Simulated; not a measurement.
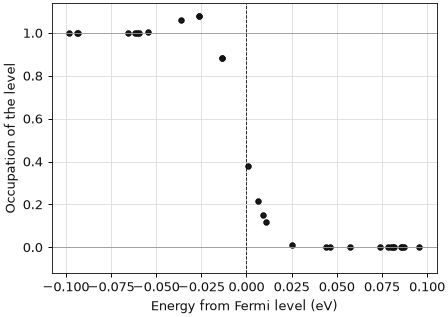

Occupations of the one-electron levels of the k mesh against their energy, from a run on Fe, space group Fmmm (No. 69), 2 atoms in the cell, with the program.

### Name the smearing function and its width.

cold (Marzari-Vanderbilt) smearing with a width of 0.02 eV. The occupations overshoot 1 below the Fermi level (up to 1.08) but never turn negative, and they are not symmetric about it.

Time and hardware: the run behind this (2 atoms in its input) took 7.8 s of wall time on one thread of Arm Neoverse V1. The host was shared with other jobs. The program was a development build.
